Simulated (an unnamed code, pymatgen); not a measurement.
# The cell of FeAs₂ by four functionals, against the measured one

Lollingite (FeAs₂), orthorhombic, space group Pnnm (No. 58); a = 5.268 Å, b = 5.963 Å and c = 2.901 Å, as measured (Neues Jahrbuch fur Mineralogie, Monatshefte 2001, 169 (2001)). The cell and the atoms were relaxed at zero pressure with four functionals in the unnamed code.

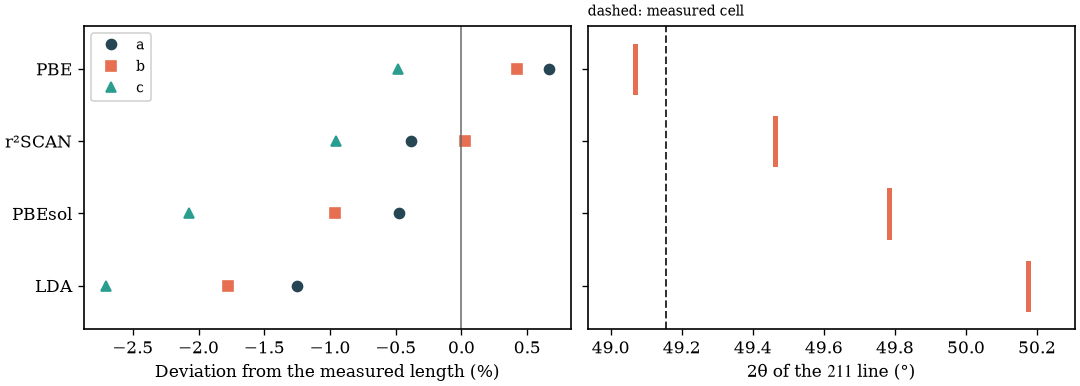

The volume deviates by −5.6 % with LDA, the smallest cell, to +0.6 % with PBE, the largest. LDA, PBEsol and PBE follow in their usual order: LDA binds most strongly, PBE least. In a powder pattern that matters: with Cu Kα radiation (1.5418 Å) the (211) line stands at 49.16° for the measured cell and between 49.07° and 50.17° for the computed ones. The computed cells leave out thermal expansion and zero-point motion, which usually make a real cell slightly larger; the temperature of the measurement isn't recorded.

```
functional  a (Å)  b (Å)  c (Å)  volume (%)
  measured  5.268  5.963  2.901            
       LDA  5.202  5.857  2.822        −5.6
    PBEsol  5.243  5.906  2.841        −3.5
    r²SCAN  5.248  5.965  2.873        −1.3
       PBE  5.303  5.988  2.887        +0.6
```

Wall times of the underlying runs (FeAs2), all on 4 threads of Arm Neoverse V1, shared host:

| program | run | level | atoms | k-mesh | cutoff | wall time |
| --- | --- | --- | --- | --- | --- | --- |
| pymatgen | X-ray powder pattern | – | – | – | – | 1.6 s |
| unnamed code | cell relaxation | PBEsol, spin-polarised | 6 | 6×6×11 | 420 eV | 2.4 min |
| unnamed code | cell relaxation | PBE, spin-polarised | 6 | 6×6×11 | 420 eV | 2.2 min |
| unnamed code | cell relaxation | LDA, spin-polarised | 6 | 6×6×11 | 420 eV | 2.1 min |
| unnamed code | cell relaxation | r2SCAN, spin-polarised | 6 | 6×6×11 | 500 eV | 5.9 min |
